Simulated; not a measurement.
## SrAl2S4 (Cccm): Al_Sr, q = +1

Aim: the structure, spin and electronic states of Al_Sr in SrAl2S4 (Cccm) with charge +1. The model is a cell of 56 host atoms with 1 Sr taken out and 1 Al put in.

Main program and level: unnamed code; plane-wave PAW DFT, PBEsol; relaxation and single points of a defect supercell at fixed charge in a uniform background.

## 1. The starting structure

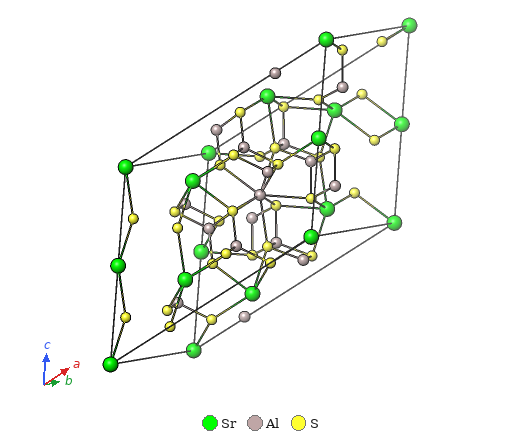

Start, viewed slightly off an axis; strontium green, aluminium light grey, sulfur yellow. Bonds to atoms that aren't drawn are left out. Some periodic images of atoms are drawn too.

The cell holds 56 atoms: 7 Sr, 17 Al and 32 S. Its edges and angles: a = 14.695 Å, b = 11.978 Å, c = 11.937 Å, α = 75.8°, β = 52.2°, γ = 52.0°. It derives from SrAl2S4 (space group Cccm). Nearest the centre at fractional (0.875, 0.375, 0.125): Al3 at 0.00 Å, S31 at 3.07 Å, S27 at 3.07 Å, S35 at 3.07 Å, S38 at 3.07 Å, S47 at 3.11 Å, S43 at 3.11 Å, S44 at 3.11 Å. The cell carries charge +1.

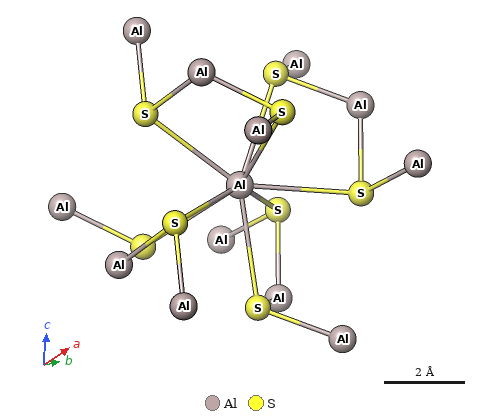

The atoms within 5 Å of the centre.

Known beforehand: the electronic dielectric constant, (5.15, 4.65, 4.64), and the static one, (9.32, 8.46, 7.92), from a response run on this crystal (DFPT, PBEsol) at that run's own cell.

The cell's shortest repeat is 11.8 Å.

## 2. Relaxation, PBEsol

Each atom starts 0.05 Å or so off its site in a random direction: a symmetric start keeps its symmetry, and would miss off-centre moves and Jahn–Teller distortions. Forces are taken at one point at (¼, ¼, ¼). The cell holds 1 electron fewer than the neutral one, with a uniform background that keeps it neutral on the whole.

The input, qp1.relax/input.yaml:

```yaml
crystal:
  lattice:
    - [0.0, 10.36681709, 10.41477452]
    - [5.91708563, 0.0, 10.41477452]
    - [5.91708563, 10.36681709, 0.0]
  atoms:
    - { symbol: Sr, position: [0.375, 0.875, 0.125] }
    - { symbol: Sr, position: [0.375, 0.875, 0.625] }
    - { symbol: Sr, position: [0.875, 0.375, 0.125] }
    - { symbol: Sr, position: [0.875, 0.375, 0.625] }
    - { symbol: Sr, position: [0.125, 0.625, 0.375] }
    - { symbol: Sr, position: [0.125, 0.625, 0.875] }
    - { symbol: Sr, position: [0.625, 0.125, 0.375] }
    - { symbol: Sr, position: [0.625, 0.125, 0.875] }
    - { symbol: Al, position: [0.11860939, 0.88139061, 0.11981368] }
    - { symbol: Al, position: [0.11860939, 0.88139061, 0.61981368] }
    - { symbol: Al, position: [0.61860939, 0.38139061, 0.11981368] }
    - { symbol: Al, position: [0.61860939, 0.38139061, 0.61981368] }
    - { symbol: Al, position: [0.38139061, 0.61860939, 0.38018632] }
    - { symbol: Al, position: [0.38139061, 0.61860939, 0.88018632] }
    - { symbol: Al, position: [0.88139061, 0.11860939, 0.38018632] }
    - { symbol: Al, position: [0.88139061, 0.11860939, 0.88018632] }
    - { symbol: Al, position: [0.36981368, 0.13018632, 0.36860939] }
    - { symbol: Al, position: [0.36981368, 0.13018632, 0.86860939] }
    - { symbol: Al, position: [0.86981368, 0.63018632, 0.36860939] }
    - { symbol: Al, position: [0.86981368, 0.63018632, 0.86860939] }
    - { symbol: Al, position: [0.13018632, 0.36981368, 0.13139061] }
    - { symbol: Al, position: [0.13018632, 0.36981368, 0.63139061] }
    - { symbol: Al, position: [0.63018632, 0.86981368, 0.13139061] }
    - { symbol: Al, position: [0.63018632, 0.86981368, 0.63139061] }
    - { symbol: S, position: [0.32363615, 0.67636385, 0.09106717] }
    - { symbol: S, position: [0.32363615, 0.67636385, 0.59106717] }
    - { symbol: S, position: [0.82363615, 0.17636385, 0.09106717] }
    - { symbol: S, position: [0.82363615, 0.17636385, 0.59106717] }
    - { symbol: S, position: [0.17636385, 0.82363615, 0.40893283] }
    - { symbol: S, position: [0.17636385, 0.82363615, 0.90893283] }
    - { symbol: S, position: [0.67636385, 0.32363615, 0.40893283] }
    - { symbol: S, position: [0.67636385, 0.32363615, 0.90893283] }
    - { symbol: S, position: [0.34106717, 0.15893283, 0.07363615] }
    - { symbol: S, position: [0.34106717, 0.15893283, 0.57363615] }
    - { symbol: S, position: [0.84106717, 0.65893283, 0.07363615] }
    - { symbol: S, position: [0.84106717, 0.65893283, 0.57363615] }
    - { symbol: S, position: [0.15893283, 0.34106717, 0.42636385] }
    - { symbol: S, position: [0.15893283, 0.34106717, 0.92636385] }
    - { symbol: S, position: [0.65893283, 0.84106717, 0.42636385] }
    - { symbol: S, position: [0.65893283, 0.84106717, 0.92636385] }
    - { symbol: S, position: [0.41743096, 0.91743096, 0.33256904] }
    - { symbol: S, position: [0.41743096, 0.91743096, 0.83256904] }
    - { symbol: S, position: [0.91743096, 0.41743096, 0.33256904] }
    - { symbol: S, position: [0.91743096, 0.41743096, 0.83256904] }
    - { symbol: S, position: [0.08256904, 0.08256904, 0.16743096] }
    - { symbol: S, position: [0.08256904, 0.08256904, 0.66743096] }
    - { symbol: S, position: [0.58256904, 0.58256904, 0.16743096] }
    - { symbol: S, position: [0.58256904, 0.58256904, 0.66743096] }
    - { symbol: S, position: [0.08256904, 0.58256904, 0.16743096] }
    - { symbol: S, position: [0.08256904, 0.58256904, 0.66743096] }
    - { symbol: S, position: [0.58256904, 0.08256904, 0.16743096] }
    - { symbol: S, position: [0.58256904, 0.08256904, 0.66743096] }
    - { symbol: S, position: [0.41743096, 0.41743096, 0.33256904] }
    - { symbol: S, position: [0.41743096, 0.41743096, 0.83256904] }
    - { symbol: S, position: [0.91743096, 0.91743096, 0.33256904] }
    - { symbol: S, position: [0.91743096, 0.91743096, 0.83256904] }
  supercell: [1, 1, 1]
  defects: [{ substitution: { at: 2, symbol: Al } }]
total_charge: 1
basis:
  ecutwfc: 420
  xc_grid: 2
hamiltonian:
  xc: pbesol
kpoints:
  mp_grid: { grid: [1, 1, 1], shift: [0.25, 0.25, 0.25] }
scf:
  occupations: { method: fixed }
  max_iter: 80
output:
  forces: true
  charged_corrections: { epsilon: [5.15, 4.65, 4.64], static_epsilon: [9.32, 8.46, 7.92] }
relax:
  f_tol: 0.02
  max_steps: 80
  random_displacement: { amplitude: 0.05, seed: 5272 }
checkpoint:
  write: "../qp1.relax.run"
  compress: false
  write_wavefunctions: true
  write_every: 100000
```

Launch:

```console
dft run input.yaml --threads 4 --pin off --max-ram 7536MiB --backend cpu --events-out ev --progress --plain --runs-dir out
```

Numbers of over 12 decimals in the logs are rounded to 6 here.

Log:

```text
[... repeated set-up lines and file paths are left out, and long positions are rounded to six places ...]
Engine: dft, aarch64-unknown-linux-gnu
Pseudopotentials: kind: paw
Pseudopotential: Sr, paw, valence charge 10, recommended cutoff 420 eV (normal), Sr.paw
Pseudopotential: Al, paw, valence charge 3, recommended cutoff 420 eV (normal), Al.paw
Pseudopotential: S, paw, valence charge 6, recommended cutoff 420 eV (normal), S.paw
Functional definition: PBEsol
  exchange = pbesol_x
  correlation = pbesol_c
Crystal: 56 atoms, lattice volume = 1277.713 Å³
Basis set: ecut = 420 eV, 24919 PW (Γ), exchange–correlation on 200×162×160 points (8 copies of the dense FFT grid, shifted against one another)
Bands: 212, of which v1, the nominal top of the filled ones, is band 156 counted from 1 (155 counted from 0)
Symmetry: 1 space group operations
k-points: 1
Non-local potential: Sr, projectors of the file, l = 0: 3, l = 1: 2, l = 2: 2
Non-local potential: Al, projectors of the file, l = 0: 2, l = 1: 2, l = 2: 1
Non-local potential: S, projectors of the file, l = 0: 2, l = 1: 2, l = 2: 2
PAW form: soft (Blöchl's): semilocal exchange-correlation on the pseudo side does not see the compensation charge
PAW frozen core: Sr, regenerated for the run's functional, and the local potential with it (the file was generated under x = pbe(κ = 0.804, μ = 0.219515), c = pbe(β = 0.066725))
PAW frozen core: Al, regenerated for the run's functional, and the local potential with it (the file was generated under x = pbe(κ = 0.804, μ = 0.219515), c = pbe(β = 0.066725))
PAW frozen core: S, regenerated for the run's functional, and the local potential with it (the file was generated under x = pbe(κ = 0.804, μ = 0.219515), c = pbe(β = 0.066725))
PAW one-centre angular grid: Sr, 110 points (default); XC on 64 Gauss nodes
PAW one-centre angular grid: Al, 110 points (default); XC on 64 Gauss nodes
PAW one-centre angular grid: S, 110 points (default); XC on 64 Gauss nodes
Initial density: superposition of atomic densities (neutral atoms scaled as one to the charged cell's electrons: chi_scale 0, normalization atom), corrected by the library's trained network
Initial wavefunctions: pseudopotential atomic-orbital guess
Functional: x = pbesol(κ = 0.804, μ = 0.123457), c = pbesol(β = 0.046)
SCF iter   1: F=—  HF=-61761.237962 eV  |F-HF|=—  |Δ(HF+E_count)|=         —  Δρ=6.16e-3  dr2=2.59e0  ethr=1.77e-3  ⟨swp⟩=6.0  Hψ=727  notcnv=0  defer=54
preconditioner: auto → Resta (q_TF=auto, 2.157 Å⁻¹)  ε∞=3.5  [insulator: Δε(μ)=1.100 eV  Ē_g=11.304 eV  n_scr=192 (ndim 8)  ℏωp=17.9 eV  f_vac=0.036  ε∞_Penn≈3.5]
SCF iter   2: F=—  HF=-61760.678156 eV  |F-HF|=—  |Δ(HF+E_count)|=   5.60e-1  Δρ=2.98e-3  dr2=2.71e-1  ethr=8.31e-4  ⟨swp⟩=6.0  Hψ=231  notcnv=0  defer=54
SCF iter   3: F=—  HF=-61760.597037 eV  |F-HF|=—  |Δ(HF+E_count)|=   8.11e-2  Δρ=1.06e-3  dr2=2.32e-2  ethr=8.68e-5  ⟨swp⟩=5.0  Hψ=262  notcnv=0  defer=54
SCF iter   4: F=—  HF=-61760.591299 eV  |F-HF|=—  |Δ(HF+E_count)|=   5.74e-3  Δρ=3.02e-4  dr2=1.64e-3  ethr=7.45e-6  ⟨swp⟩=3.0  Hψ=320  notcnv=0  defer=54
SCF iter   5: F=—  HF=-61760.592331 eV  |F-HF|=—  |Δ(HF+E_count)|=   1.03e-3  Δρ=8.53e-5  dr2=1.89e-4  ethr=5.25e-7  ⟨swp⟩=2.0  Hψ=242  notcnv=0  defer=54
SCF iter   6: F=—  HF=-61760.592359 eV  |F-HF|=—  |Δ(HF+E_count)|=   2.81e-5  Δρ=2.55e-5  dr2=1.63e-5  ethr=6.07e-8  ⟨swp⟩=2.0  Hψ=265  notcnv=0  defer=54
SCF iter   7: F=-61760.592374 eV  HF=-61760.592376 eV  |F-HF|=1.79e-6  |Δ(HF+E_count)|=   1.62e-5  Δρ=1.48e-5  dr2=7.74e-6  ethr=3.21e-9  ⟨swp⟩=4.0  Hψ=677  notcnv=0
SCF 1 converged in 7 iterations: F = -61760.592374 eV  dr2 = 7.74e-6
  greatest PAW one-centre occupation: 0.986 electrons in one spin orbital (limit 2), on the Sr atom at site 0 (counted from 0), in its partial waves of l = 0
relax step   1: F+E_penalty+E_count = -61760.59237382 eV  Δ(F+E_penalty+E_count) = +0.000e0 eV  max|allowed force component| = 1.255e0 eV/Å  Δτ_max = 0.0000 Å  (7 SCF iters, dr2 threshold 1.00e-5 eV, accepted)
[... the SCF cycles and remarks between the steps are left out from here to the last step ...]
relax step   2: F+E_penalty+E_count = -61761.76842358 eV  Δ(F+E_penalty+E_count) = -1.176e0 eV  max|allowed force component| = 5.010e-1 eV/Å  Δτ_max = 0.1942 Å  (5 SCF iters, dr2 threshold 9.84e-5 eV, accepted)
relax step   3: F+E_penalty+E_count = -61762.06115884 eV  Δ(F+E_penalty+E_count) = -2.927e-1 eV  max|allowed force component| = 3.047e-1 eV/Å  Δτ_max = 0.2000 Å  (6 SCF iters, dr2 threshold 1.57e-5 eV, accepted)
relax step   4: F+E_penalty+E_count = -61762.23816115 eV  Δ(F+E_penalty+E_count) = -1.770e-1 eV  max|allowed force component| = 4.834e-1 eV/Å  Δτ_max = 0.2000 Å  (5 SCF iters, dr2 threshold 1.48e-5 eV, accepted)
relax step   5: F+E_penalty+E_count = -61762.40594006 eV  Δ(F+E_penalty+E_count) = -1.678e-1 eV  max|allowed force component| = 4.475e-1 eV/Å  Δτ_max = 0.1967 Å  (5 SCF iters, dr2 threshold 8.64e-5 eV, accepted)
relax step   6: F+E_penalty+E_count = -61762.54731864 eV  Δ(F+E_penalty+E_count) = -1.414e-1 eV  max|allowed force component| = 2.443e-1 eV/Å  Δτ_max = 0.1952 Å  (5 SCF iters, dr2 threshold 1.00e-4 eV, accepted)
relax step   7: F+E_penalty+E_count = -61762.67155775 eV  Δ(F+E_penalty+E_count) = -1.242e-1 eV  max|allowed force component| = 1.922e-1 eV/Å  Δτ_max = 0.2000 Å  (6 SCF iters, dr2 threshold 1.78e-5 eV, accepted)
relax step   8: F+E_penalty+E_count = -61762.72594686 eV  Δ(F+E_penalty+E_count) = -5.439e-2 eV  max|allowed force component| = 1.549e-1 eV/Å  Δτ_max = 0.1949 Å  (6 SCF iters, dr2 threshold 1.10e-5 eV, accepted)
relax step   9: F+E_penalty+E_count = -61762.74751694 eV  Δ(F+E_penalty+E_count) = -2.157e-2 eV  max|allowed force component| = 2.193e-1 eV/Å  Δτ_max = 0.2000 Å  (6 SCF iters, dr2 threshold 1.48e-5 eV, accepted)
relax step  10: F+E_penalty+E_count = -61762.77263284 eV  Δ(F+E_penalty+E_count) = -2.512e-2 eV  max|allowed force component| = 6.885e-2 eV/Å  Δτ_max = 0.0563 Å  (5 SCF iters, dr2 threshold 3.12e-5 eV, accepted)
relax step  11: F+E_penalty+E_count = -61762.78239064 eV  Δ(F+E_penalty+E_count) = -9.758e-3 eV  max|allowed force component| = 2.367e-2 eV/Å  Δτ_max = 0.0529 Å  (6 SCF iters, dr2 threshold 4.67e-7 eV, accepted)
SCF iter   1: F=—  HF=-61762.784339 eV  |F-HF|=—  |Δ(HF+E_count)|=         —  Δρ=7.09e-4  dr2=6.36e-3  ethr=2.06e-5  ⟨swp⟩=6.0  Hψ=402  notcnv=0  defer=54
SCF iter   2: F=—  HF=-61762.783342 eV  |F-HF|=—  |Δ(HF+E_count)|=   9.97e-4  Δρ=3.79e-4  dr2=1.59e-3  ethr=2.04e-6  ⟨swp⟩=2.0  Hψ=369  notcnv=0  defer=54
SCF iter   3: F=—  HF=-61762.783056 eV  |F-HF|=—  |Δ(HF+E_count)|=   2.85e-4  Δρ=5.95e-5  dr2=4.82e-5  ethr=5.10e-7  ⟨swp⟩=3.0  Hψ=314  notcnv=0  defer=54
SCF iter   4: F=—  HF=-61762.784054 eV  |F-HF|=—  |Δ(HF+E_count)|=   9.98e-4  Δρ=1.43e-5  dr2=3.20e-6  ethr=1.54e-8  ⟨swp⟩=2.0  Hψ=256  notcnv=0  defer=54
SCF iter   5: F=—  HF=-61762.784055 eV  |F-HF|=—  |Δ(HF+E_count)|=   1.15e-6  Δρ=4.28e-6  dr2=4.01e-7  ethr=1.02e-9  ⟨swp⟩=2.0  Hψ=314  notcnv=0  defer=54
SCF iter   6: F=-61762.784055 eV  HF=-61762.784055 eV  |F-HF|=1.02e-8  |Δ(HF+E_count)|=   1.42e-7  Δρ=1.46e-6  dr2=6.23e-8  ethr=3.21e-11  ⟨swp⟩=5.0  Hψ=693  notcnv=0
SCF 12 converged in 6 iterations: F = -61762.784055 eV  dr2 = 6.23e-8
relax step  12: F+E_penalty+E_count = -61762.78405530 eV  Δ(F+E_penalty+E_count) = -1.665e-3 eV  max|allowed force component| = 1.737e-2 eV/Å  Δτ_max = 0.0213 Å  (6 SCF iters, accepted)
NSCF: frozen V_eff on 1 k-points
the band table was solved once a step of the walk had ended and its energy, with any forces and stress, was formed, with the checks that follow a solve (1191 applications of the Hamiltonian). They found nothing against the state; [...]
SCF converged after 6 iterations
Free energy (F): -61762.784055 eV
Harris-Foulkes:  -61762.784055 eV  (|F-HF|=1.02e-8)
Internal energy: -61762.784055 eV  (E = F + TS)
E sigma→0 (E₀):  -61762.784055 eV
Fermi energy:    4.392464 eV
--- Per-component energies (eV) ---
  E_band       = -920.230677
  E_kinetic    = 5545.301657
  E_local      = -9870.205238  (includes V_loc(G=0)·N_el)
  E_nonlocal   = 2507.162193
  E_hartree    = 2922.848629
  E_xc         = -4957.050570
  E_vxc        = -4434.915903  (∫ρ·V_xc dr)
  E_paw        = -44936.588019  (= ΣΔE_a)
  E_vpaw       = -513.270626  (= ΣTr[D̂ρ^β])
  E_aug_tail   = -0.000000  (compensation charges beyond the density's cutoff)
  E_ewald      = -12977.500880
  E_core_change = 3.248173  (= ΣΔE_core)
  E_smearing   = -0.000000  (= −TS)
  E_closure    = 0.000000  (closes the sum)
  E_deformation_potential = 12.061850  (in the stress; not in F)
  Σ components = -61762.784055   (vs F -61762.784055, Δ=0.00e0)
--- Forces (eV/Å), atoms counted from 1 ---
  atom   1  Sr     0.00722889     0.01012427    -0.00213884
  atom   2  Sr     0.00361688    -0.01133421    -0.00100810
  atom   3  Al    -0.00735224    -0.00606203    -0.00123246
  [... 17 atoms left out ...]
  atom  21  Al    -0.00744804     0.00095790    -0.00131723
  [... 5 atoms left out ...]
  atom  27  S     -0.00262867    -0.00663044    -0.00266125
  [... 3 atoms left out ...]
  atom  31  S      0.00275411     0.00255910    -0.00448434
  [... 3 atoms left out ...]
  atom  35  S      0.00902468    -0.00510541     0.01361620
  [... 2 atoms left out ...]
  atom  38  S      0.00025806    -0.00359659     0.00122014
  [... 4 atoms left out ...]
  atom  43  S      0.00290327    -0.00374962    -0.00486083
  atom  44  S      0.00027341    -0.00258681     0.01250962
  atom  45  S     -0.00425772     0.00307191    -0.00327985
  [... 1 atom left out ...]
  atom  47  S     -0.00224852     0.00168250     0.00411454
  [... 9 atoms left out ...]
  max |Σ_I F_I| component: 1.96e-4 eV/Å
--- Charged-cell corrections in eV (Makov–Payne, q = +1.000 e, ε = [9.320, 8.460, 7.920]) ---
  F (periodic)     = -61762.784055  (uncorrected; the corrections below are reported, never added to it)
  E_corr1          = +0.223219  (monopole, q²α_M/2ε̄L, of the cell on which ε is isotropic)
  F Makov-Payne    = -61762.560836  (F + E_corr1; no measured alignment; for a localised charge, not one spread in a band: unchecked)
  no potential alignment in this run, which stands beside a crystal: run the host's input off dft write-host-input, and read the two finished runs by dft place-levels (neither reads a slab, a wire or a sheet, whose cell leaves a vacuum)
--- Band table (eV) ---
  k-point 0: bands = ["-29.2585", "-29.2578", "-29.2138", "-29.1704", [... 204 left out ...] "10.5003", "10.5108", "10.5764", "10.6178"]
--- Relaxed structure (12 steps of the walk, 12 accepted, 0 SCFs on fresh bases) ---
  F+E_penalty+E_count = -61762.78405530 eV   max|allowed force component| = 1.737e-2 eV/Å
  atoms:
    - { symbol: Sr, position: [0.355696, 0.894382, 0.133801] }
    - { symbol: Sr, position: [0.380278, 0.869553, 0.631043] }
    - { symbol: Al, position: [0.810103, 0.438796, 0.062772] }
    [... 17 atoms left out ...]
    - { symbol: Al, position: [0.122314, 0.369012, 0.132095] }
    [... 5 atoms left out ...]
    - { symbol: S, position: [0.829792, 0.222155, 0.080626] }
    [... 3 atoms left out ...]
    - { symbol: S, position: [0.671254, 0.332116, 0.409860] }
    [... 3 atoms left out ...]
    - { symbol: S, position: [0.829160, 0.616888, 0.081971] }
    [... 2 atoms left out ...]
    - { symbol: S, position: [0.158714, 0.338287, 0.923154] }
    [... 4 atoms left out ...]
    - { symbol: S, position: [0.912144, 0.418765, 0.335555] }
    - { symbol: S, position: [0.911029, 0.425747, 0.820202] }
    - { symbol: S, position: [0.084535, 0.084489, 0.162366] }
    [... 1 atom left out ...]
    - { symbol: S, position: [0.568017, 0.593727, 0.162473] }
    [... 9 atoms left out ...]
```

It took 1.9 min on 4 threads of Arm Neoverse V1, shared host; peak memory 1.8 GiB; 7.2 min of CPU time.

Step by step:

```tsv
step	energy less that of the first step (eV)	largest force component (eV/Å)
1	0.0000	1.2546
2	-1.1761	0.5010
3	-1.4688	0.3047
4	-1.6458	0.4834
5	-1.8136	0.4475
6	-1.9549	0.2443
7	-2.0792	0.1922
8	-2.1336	0.1549
9	-2.1551	0.2193
10	-2.1803	0.0689
11	-2.1900	0.0237
12	-2.1917	0.0174
```

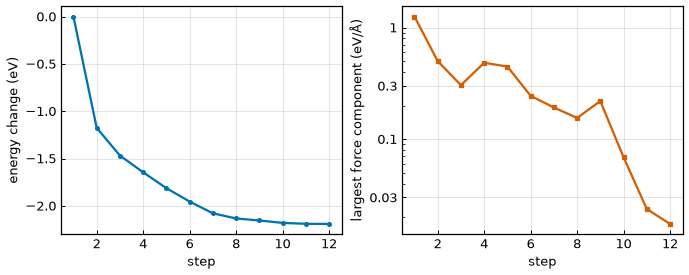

Energy and largest force along the relaxation.

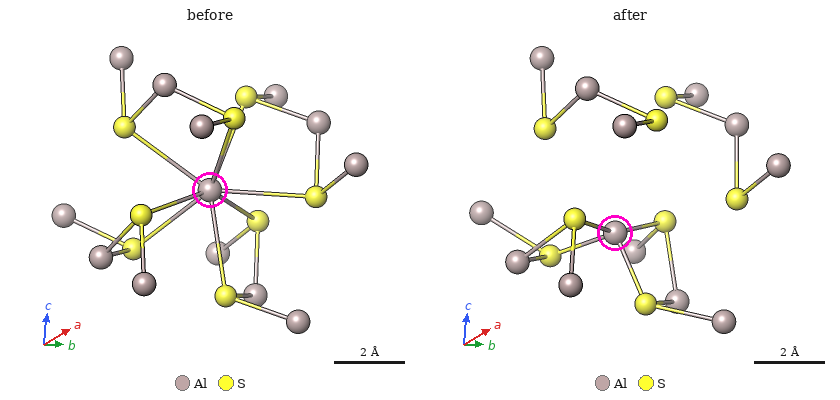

Before and after: the atoms that start within 5 Å of the centre. Al3, which moves most, is ringed if it is among them.

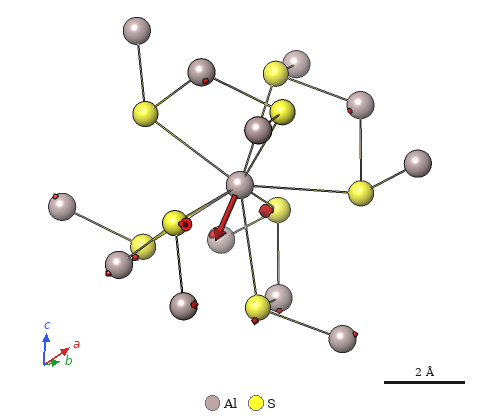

Displacements in the relaxation from the typed sites near the centre, scaled, the mean shift taken out; the longest in the cell stands for 1.31 Å.

The atoms that moved most (Å, from the sites as typed, ahead of the random displacement, the mean shift of all atoms taken out):

```tsv
atom	dx	dy	dz	length
Al3	0.004	-1.312	-0.009	1.312
S35	-0.205	-0.031	-0.559	0.596
S27	0.204	-0.039	0.544	0.582
S51	-0.125	0.204	-0.095	0.257
S56	0.122	0.203	0.092	0.255
Al23	-0.019	0.056	-0.196	0.205
S47	0.031	-0.197	-0.033	0.202
Al16	0.023	0.048	0.188	0.195
```

The largest force component ends at 0.0174 eV/Å, within the tolerance of 0.02 eV/Å. The energy fell by 2.19 eV, counted from the randomly displaced start.

Neighbours of Al3 at the end:

```tsv
atom	distance (Å)
S47	2.296
S44	2.298
S35	2.395
S27	2.396
Al11	3.071
Al20	3.073
S31	3.636
S38	3.659
```

(Part 1 of 2 ends here.)

[Logs are printed without paths, hosts, clocks, repeated set-up lines and the standing remarks that a program may print on its own settings, such as how far it seeks lower states.]

[Hosts, paths, dates, database ids (printed as entryN), source tags and the programs' standing remarks are cut or masked in the printed files.]

[A defect's name tells the site on which it was built; relaxed atoms can leave that site.]

[For some hosts the program warned that the k-mesh of the response run may be too coarse for force constants and the static dielectric constant; such warnings are not shown here.]
